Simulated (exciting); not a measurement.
# The I L₃ edge of AgI from the Bethe–Salpeter equation

AgI in the cubic space group Fm3̄m, with a = 6.067 Å. The absorbing I atom has six Ag at 3.03 Å as nearest neighbours. The I L₃ edge comes from the Bethe–Salpeter equation on LDA bands in exciting, an all-electron program, with 21 empty bands on 4 × 4 × 4 k-points and a Lorentzian half width of 1.54 eV. The legend names which part of the interaction between the excited electron and the core hole is kept.

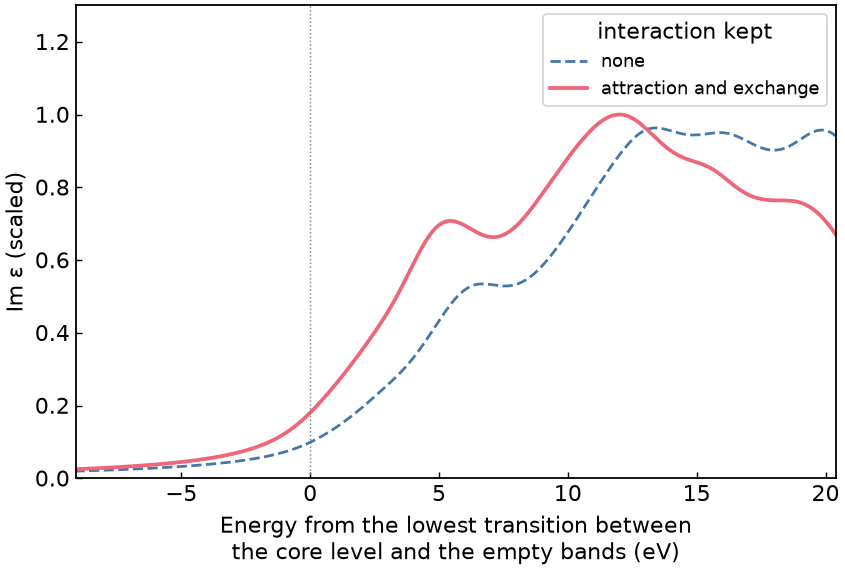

Of the absorption drawn, the part below 3 eV rises from 6 to 10 %. The first bright line lies 0.1 eV above the plot's zero but 0.3 eV below the lowest transition that this mesh of k-points holds: the core hole attracts the electron, but whether it binds it this run doesn't tell. On 64 k-points such energies aren't converged. With 64 k-points the small features at higher energy aren't all real. The computed onset is no measured edge energy, so only energy differences are shown.

Measured cost of this study's runs, whether or not they are used above (exciting, LDA, LAPW, AgI, 2 atoms, k-mesh 4×4×4), on shared hosts:

| run | empty bands | hardware | runs | wall time |
| --- | --- | --- | --- | --- |
| SCF | – | 2 MPI ranks of Intel Xeon at 2.50GHz (Skylake/Cascade Lake) | 2 | 68 to 72 s each |
| core-level BSE | 21 | 2 MPI ranks of Intel Xeon at 2.50GHz (Skylake/Cascade Lake) | 1 | 46 min |
| independent-particle core spectrum, from stored matrix elements | 21 | 2 threads of Intel Xeon at 2.50GHz (Skylake/Cascade Lake) | 1 | 4.5 s |

Each time is that of one step. Some steps read the files of earlier runs, which need not all be listed here.
